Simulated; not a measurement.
**Run report: CaCu$_{2}$S$_{2}$, single-point calculation**

System: CaCu$_{2}$S$_{2}$ (P-3m1, 5 atoms in the cell).
Method: DFT PBE, scalar-relativistic, plane waves, PAW, spin-polarised.

The structure derives from an entry of the Crystallography Open Database. Figures and captions count atoms from 1; the log counts them from 0 in places.

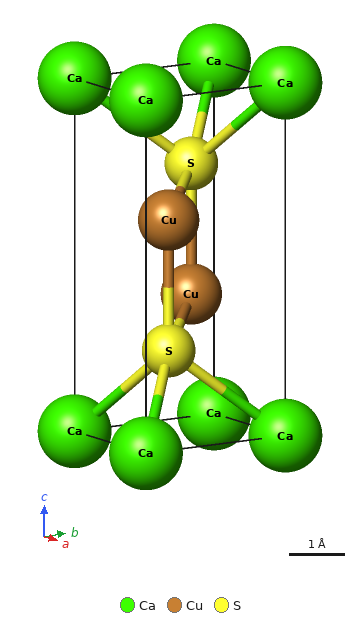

**Figure 1.** The structure as given in the input (ball-and-stick view of the cell of the calculation, seen slightly off an axis). An atom can appear more than once, as a periodic image. Near neighbours in the periodic cell (some may lie outside the picture): Ca has 6 S at 2.81 Å; Cu has 4 S at 2.41 Å; S has 3 Ca at 2.81 Å and 4 Cu at 2.41 Å.

### The input
```yaml
crystal:
  lattice:
    - [3.94, 0.0, 0.0]
    - [-1.97, 3.4121400909, 0.0]
    - [0.0, 0.0, 6.523]
  atoms:
    - { symbol: Ca, position: [0.0, 0.0, 0.0] }
    - { symbol: Cu, position: [0.3333333333, 0.6666666667, 0.37649] }
    - { symbol: Cu, position: [0.6666666667, 0.3333333333, 0.62351] }
    - { symbol: S, position: [0.3333333333, 0.6666666667, 0.7463] }
    - { symbol: S, position: [0.6666666667, 0.3333333333, 0.2537] }
magnetization:
  spin_polarized: true
basis:
  ecutwfc: 500
  fft_grid_basis: typed
kpoints:
  mp_grid: { grid: [9, 9, 4] }
hamiltonian:
  xc: pbe
  pseudopotentials: { kind: paw }
scf:
  occupations: { method: gaussian, width: 0.05 }
  n_extra_bands: 8
output:
  forces: true
  stress: false
  eigenvalues: true
  bader: false
  write_density: false
  volumetric_format: npy
  populations: true
  band_densities:
    - { e_range: [-1.14, -0.53] }
    - { e_range: [0.53, 1.14] }
    - { e_range: [-3.12, -0.51] }
    - { e_range: [-6.57, -4.27] }
    - { e_range: [-14.5, -13.39] }
    - { e_range: [-22.28, -22.07] }
  dos:
    e_range: [-30, 8]
    de: 0.02
    method: { smearing: { sigma: 0.03, scheme: gaussian } }
    projected: { site_lists: { Ca: [Ca], Cu: [Cu], S: [S] } }
checkpoint:
  read: start.run
  write: ck
  compress: false
  write_wavefunctions: false
  write_every: 100000
```

Hardware: 2 threads of Arm Neoverse N1, 98 GiB of memory available, shared host.

Command:
```bash
dft run input.yaml --threads 2 --pin off --max-ram 4096MiB --backend cpu --events-out ev --progress --plain --runs-dir out
```

### Log
```
Warning: checkpoint.read: spin seed differs: saved a3c0c3422509…, current edaf3ae72892…; the loaded state replaces the seed-built initial guess (but the starting_ns of a DFT+U solve that opens without the state's occupation matrices), so the run may converge into the producing seed's basin, or, where the symmetry group that follows from this deck's starting moments and starting_ns does not hold the saved magnetisation, lose that magnetisation at its first build. Where atoms have moved since the state was saved, this difference can also decide whether moments are moved with them. A self-consistent run of this deck without the state starts from its starting moments and, under a DFT+U term, its starting_ns
scf.n_extra_bands = 8 over 30 filled bands (N_el = 60.0): the run solves 38 bands
Engine: dft, aarch64-unknown-linux-gnu
Pseudopotentials: kind: paw
Pseudopotential: Ca, paw, valence charge 10, recommended cutoff 420 eV (normal), Ca.paw
Pseudopotential: Cu, paw, valence charge 19, recommended cutoff 420 eV (normal), Cu.paw
Pseudopotential: S, paw, valence charge 6, recommended cutoff 420 eV (normal), S.paw
Functional definition: PBE
  parameter kappa = 0.804
  parameter beta = 0.06672455060314922
  exchange = pbe_x(kappa = kappa, mu = beta*pi^2/3)
  correlation = pbe_c(beta = beta)
Crystal: 5 atoms, lattice volume = 87.694 Å³
Basis set: ecut = 500 eV, 2237 PW (Γ), exchange–correlation on 60×60×96 points (8 copies of the dense FFT grid, shifted against one another)
Bands: 38, of which v1, the nominal top of the filled ones, is band 30 counted from 1 (29 counted from 0)
Symmetry: 12 space group operations
Space group: P-3m1 (ITA 164), of the structure as read, at distance tolerance 4.4e-5 Å
k-points: 43 of 324
Non-local potential: Ca, projectors of the file, l = 0: 3, l = 1: 2, l = 2: 2
Non-local potential: Cu, projectors of the file, l = 0: 3, l = 1: 2, l = 2: 3, l = 3: 1
Non-local potential: S, projectors of the file, l = 0: 2, l = 1: 2, l = 2: 2
PAW form: soft (Blöchl's): semilocal exchange-correlation on the pseudo side does not see the compensation charge
PAW one-centre angular grid: Ca, 110 points (default); XC on 64 Gauss nodes
PAW one-centre angular grid: Cu, 590 points (default); XC on 64 Gauss nodes
PAW one-centre angular grid: S, 110 points (default); XC on 64 Gauss nodes
Initial density: read from a saved state, or passed on in memory by an earlier SCF of this step, an earlier step, the calling program or the single point that the run made first
Stability of the state it starts from, as read at its close in the collinear treatment: not read negative (Ritz values of 1 − χ₀K, real part plus size of imaginary part, from 0.71 to 0.79, by its mixing steps under the symmetry group of the SCF that read it); its run was given moments
Initial wavefunctions: pseudopotential atomic-orbital guess
Functional: x = pbe(κ = 0.804, μ = 0.2195149727645171), c = pbe(β = 0.06672455060314922)
iter 1 solved again at ethr=4.62e-6 eV; its pass at ethr=3.10e-3 eV (dr2=2.77e-3 eV) is discarded
SCF iter   1: F=—  HF=-16876.020611 eV  |F-HF|=—  |Δ(HF+E_count)|=         —  Δρ=9.41e-7 (↑9.41e-7 ↓9.40e-7)  dr2=3.18e-9  dr2_m=6.80e-12  M=0.000 μB ∫|m|=0.000 μB  β_m=0.30  ethr=4.62e-6  ⟨swp⟩=2.1  Hψ=21260  notcnv=0
eigensolver tolerance schedule: the retry pair's looser diagonalisation over-reported the residual by 871878.54 of it (diagonalisation noise at an unbounded share of the residual, at the tolerance the schedule requests for it); recorded, not acted on — ethr = c·dr2/N_el stays at c = 1.0e-1
preconditioner: auto → Resta (q_TF=auto, 2.561 Å⁻¹)  ε∞=6.9  [insulator: Δε(μ)=1.078 eV  Ē_g=10.624 eV  σ=0.050 eV  W_gap=1.00  n_scr=22 (ndim 8)  ℏωp=25.7 eV  f_vac=0.019  D(μ)=0.00/eV (n_scr^D=0)  ε∞_Penn≈6.9]
spin=Collinear: Resta preconditioning applied to the charge; magnetization (m = ρ↑ − ρ↓) channel mixes plain (no charge-response kernel on spin).
SCF iter   2: F=—  HF=-16876.020609 eV  |F-HF|=—  |Δ(HF+E_count)|=   2.26e-6  Δρ=6.90e-7 (↑6.90e-7 ↓6.08e-7)  dr2=1.05e-9  dr2_m=4.29e-12  M=0.000 μB ∫|m|=0.000 μB  β_m=0.25  ethr=5.29e-12  ⟨swp⟩=7.6  Hψ=16199  notcnv=0
SCF iter   3: F=-16876.020609 eV  HF=-16876.020609 eV  |F-HF|=1.93e-10  |Δ(HF+E_count)|=  2.29e-10  Δρ=2.74e-7 (↑2.74e-7 ↓2.66e-7)  dr2=3.01e-10  dr2_m=3.56e-12  M=0.000 μB ∫|m|=0.000 μB  ethr=1.75e-12  ⟨swp⟩=1.0  Hψ=7740  notcnv=0
SCF 1 converged in 3 iterations: F = -16876.020609 eV  dr2 = 3.01e-10
  greatest PAW one-centre occupation: 1.000 electrons in one spin orbital (limit 2), on the Cu atom at site 2 (counted from 0), in its partial waves of l = 0
SCF converged after 3 iterations
Magnetization: 0.0000 μB (30.0000 up, 30.0000 down)
Absolute magnetization: 0.0000 μB (∫|ρ↑−ρ↓|, with the PAW one-centre terms)
Spin contamination: 0.0000 ħ² per cell (⟨S²⟩ above its minimum at these occupations)
Per-site moments (μB) at R_I (Å): [(6.59014542550512e-8, 1.1603778258589108), (-1.6492488548122357e-7, 0.9948067541360472), (-1.649248855211428e-7, 0.9948067541360472), (-3.245451461470235e-7, 0.9948067541360472), (-3.245451461326368e-7, 0.9948067541360472)]
Free energy (F): -16876.020609 eV
Harris-Foulkes:  -16876.020609 eV  (|F-HF|=1.93e-10)
Internal energy: -16876.020609 eV  (E = F + TS)
E sigma→0 (E₀):  -16876.020609 eV
Fermi energy:    10.525276 eV
--- Per-component energies (eV) ---
  E_band       = -1027.970443
  E_kinetic    = 1095.495542
  E_local      = -12431.711406  (includes V_loc(G=0)·N_el)
  E_nonlocal   = 921.142585
  E_hartree    = 5488.166345
  E_xc         = -510.126950
  E_vxc        = -576.739566  (∫ρ·V_xc dr)
  E_paw        = -5403.327390  (= ΣΔE_a)
  E_vpaw       = -1012.490365  (= ΣTr[D̂ρ^β])
  E_aug_tail   = 0.000300  (compensation charges beyond the density's cutoff)
  E_ewald      = -6035.659635
  E_smearing   = -0.000000  (= −TS)
  E_closure    = -0.000000  (closes the sum)
  Σ components = -16876.020609   (vs F -16876.020609, Δ=0.00e0)
--- Forces (eV/Å), atoms counted from 1 ---
  atom   1  Ca     0.00000000     0.00000000     0.00000000
  atom   2  Cu     0.00000000     0.00000000    -0.00634481
  atom   3  Cu     0.00000000    -0.00000000     0.00634481
  atom   4  S     -0.00000000    -0.00000000    -0.26040622
  atom   5  S     -0.00000000     0.00000000     0.26040622
  max |Σ_I F_I| component: 1.85e-17 eV/Å
--- Band table (eV; the first three rows and the last of 86) ---
  k-point 0 ↑: bands = ["-101.7748", "-101.7729", "-59.2155", "-59.2071", "-59.1636", "-59.1636", "-59.1551", "-59.1551", "-30.5732", "-11.6858", "-11.5743", "-11.5743", "-3.9456", "-3.0486", "4.0543", "5.9710", "5.9710", "5.9961", "5.9961", "6.0814", "7.5442", "7.5442", "8.1052", "8.2941", "8.2941", "9.3502", "9.3502", "9.8471", "9.9854", "9.9854", "11.0636", "12.2346", "12.7731", "13.2559", "13.2559", "14.0506", "14.0506", "16.0893"]
  k-point 1 ↑: bands = ["-101.7748", "-101.7729", "-59.2155", "-59.2071", "-59.1636", "-59.1636", "-59.1551", "-59.1551", "-30.5732", "-11.6865", "-11.5743", "-11.5743", "-3.8324", "-3.1941", "4.3341", "5.7758", "5.8437", "5.8437", "6.1328", "6.1328", "7.5795", "7.5795", "8.0982", "8.2717", "8.2717", "9.3769", "9.3769", "9.4819", "9.8542", "9.8542", "11.7651", "12.1899", "13.0653", "13.3235", "13.3235", "14.2652", "14.2652", "16.0624"]
  k-point 2 ↑: bands = ["-101.7748", "-101.7729", "-59.2155", "-59.2071", "-59.1636", "-59.1636", "-59.1551", "-59.1551", "-30.5732", "-11.6873", "-11.5743", "-11.5743", "-3.5971", "-3.4608", "4.9215", "5.1542", "5.7887", "5.7887", "6.1973", "6.1973", "7.6176", "7.6176", "8.0986", "8.2480", "8.2480", "9.3019", "9.4234", "9.4234", "9.7086", "9.7086", "11.9732", "12.3337", "13.3235", "13.3235", "13.9949", "14.7785", "14.7785", "14.8762"]
  k-point 42 ↓: bands = ["-101.7739", "-101.7739", "-59.2119", "-59.2119", "-59.1650", "-59.1590", "-59.1590", "-59.1541", "-30.5615", "-11.6799", "-11.6799", "-11.6319", "-2.9659", "-2.9659", "4.4498", "4.4498", "5.2009", "5.5267", "6.1155", "6.1155", "7.4511", "7.5508", "7.8785", "7.8785", "8.0876", "8.2281", "8.2281", "8.8665", "8.8665", "9.2051", "13.0990", "13.0990", "14.1480", "14.6039", "14.6039", "15.0455", "15.7159", "15.7159"]
--- Löwdin populations: 5 sites ---
  site symbol       q [e]    m [muB]
     0     Ca      8.4049     0.0000
     1     Cu     18.4603     0.0000
     2     Cu     18.4603     0.0000
     3      S      6.9819    -0.0000
     4      S      6.9819    -0.0000
  spilling = 0.011843 (of n_electrons = 60.000000)
--- Band densities, each state counted as filled ---
  window                                       electrons  max residual (eV)  cut levels
  e_range: [-1.14, -0.53]            1.003086 + 1.003086             3.7e-7           0
  e_range: [0.53, 1.14]              0.021605 + 0.021605             7.2e-5           0
  e_range: [-3.12, -0.51]          10.000000 + 10.000000             7.8e-7           0
  e_range: [-6.57, -4.27]            6.000000 + 6.000000             3.3e-6           0
  e_range: [-14.5, -13.39]           2.000000 + 2.000000             1.3e-6           0
  e_range: [-22.28, -22.07]          3.000000 + 3.000000             9.5e-7           0
```

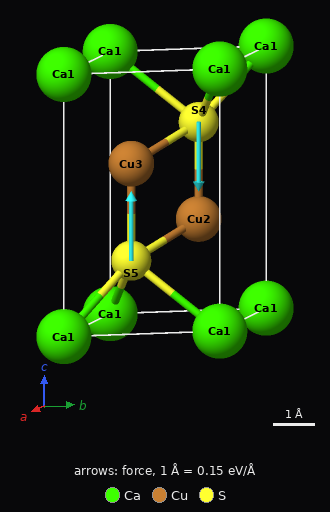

**Figure 2.** Forces on the atoms as teal arrows (ball-and-stick view of the cell of the calculation, seen slightly off an axis; atoms are numbered from 1 in the order of the input); the smallest are left out. The largest act on S4, S5 (0.26 eV/Å). The geometry is not a stationary point of this energy.

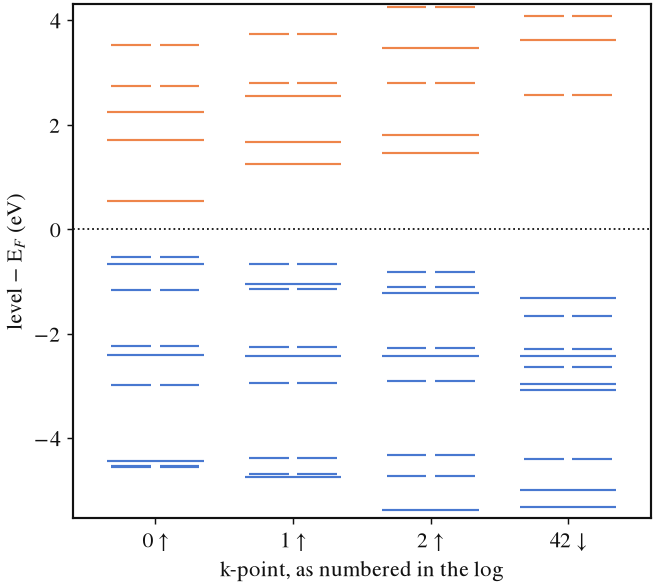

**Figure 3.** Kohn–Sham levels near the Fermi level (dotted) at the few k-points that the log prints; levels within 0.02 eV of each other stand side by side. Among these points the highest filled and lowest empty levels are 1.08 eV apart, which is the gap on the mesh.

### Results in brief

```json
{"quantity": "outcome", "value": "converged"}
{"quantity": "space group (tolerance 0.01 Å)", "value": "P-3m1 (164)"}
{"quantity": "electrons treated", "value": "60"}
{"quantity": "free energy", "value": "−16876.0206 eV"}
{"quantity": "Fermi energy", "value": "10.525 eV"}
{"quantity": "gap on the k-point mesh", "value": "1.08 eV"}
{"quantity": "net moment of the cell", "value": "0.00 μB"}
{"quantity": "integrated absolute moment", "value": "0.00 μB"}
{"quantity": "largest force (length of the vector)", "value": "0.260 eV/Å"}
{"quantity": "wall time", "value": "56 s (CPU time 1.8 min)"}
{"quantity": "peak memory", "value": "0.66 GiB"}
```
